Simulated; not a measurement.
## Si2Ni (Fm-3m): free strain along [001] against strain, fitted and tested on a withheld row

System: Si2Ni (Fm-3m), 2 Si and 1 Ni in the cell. From the study “Si2Ni (Fm-3m) under uniaxial strain along [110]”.

Method: DFT PBEsol, scalar-relativistic, plane waves, PAW; PAW set soft_1. Settings shared by all rows: cutoff 420 eV. The runs are without spin polarisation, although Ni often carries a moment. The PAW files were made for PBE; the program adapts parts of them to the functional of the run, but their partial waves stay those of PBE, an approximation that was not tested in this session. Only the zone centre was solved, so an instability at another wavevector cannot show here.

Stress is positive in compression; energies are extrapolated to zero smearing, and E0 is that at rest; the edges not held and the atoms are relaxed in each cell; all runs use 16×16×16 k points and Methfessel-Paxton smearing of 0.2 eV.

Computed values, one withheld:

```csv
strain (%),free strain along [001] (%)
-4,3.116
-3,2.377
-2,1.616
-1,?
0,0.000
1,-0.796
2,-1.527
3,-2.169
4,-2.755
```

**Question.** Choose a law, fit it, and give the withheld free strain along [001] (strain = -1 %).

**Law.** A free edge answers a strain in proportion at first, so a cubic holds the ratio and its change. In symbols, y = c0 + c1 x + c2 x² + c3 x³, both in %, with free strain along [001] in %.

**Fit.** Least squares on 8 rows gives c0 = -0.0037105, c1 = -0.7985, c2 = 0.011628 and c3 = 0.0041009.

```csv
strain (%),computed,fit,computed − fit
-4,3.116,3.1139,0.0021
-3,2.377,2.3857,-0.0087
-2,1.616,1.6070,0.0090
0,0.000,-0.0037,0.0037
1,-0.796,-0.7865,-0.0095
2,-1.527,-1.5214,-0.0056
3,-2.169,-2.1838,0.0148
4,-2.755,-2.7492,-0.0058
```

At zero strain the ratio is −c1 = 0.798, the Poisson ratio for this pair of directions.

**Prediction.** At strain = -1 % the law predicts 0.8023 %. The computed value is 0.812 %, 0.0097 above the prediction (1.2 % of it). The row lies between fitted rows, so this is an interpolation. The miss is about equal to the rms residual of the fit, 0.0083.

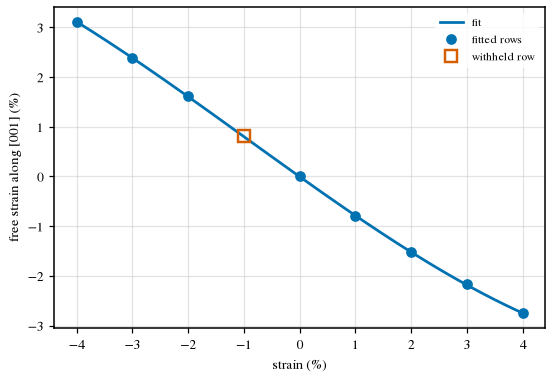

The rows, the fitted law and the withheld row.

Wall times in the study that this comes from, which may hold more runs than are used here (PBEsol, Si2Ni, 3 atoms, cutoff 420 eV), all on 4 threads of Arm Neoverse V2, shared host:

| run | k-mesh | runs | wall time |
| --- | --- | --- | --- |
| cell relaxation | 14×14×14 | 1 | 4.2 s |
| cell relaxation | 16×16×16 | 9 | 5.1 to 28 s each |
| DFPT phonons | 16×16×16 | 9 | 16 to 91 s each |

[Logs are printed without paths, hosts, clocks, repeated set-up lines and the standing remarks that a program may print on its own settings, such as how far it seeks lower states.]

[Hosts, paths, dates, database ids (printed as entryN), source tags and the programs' standing remarks are cut or masked in the printed files.]
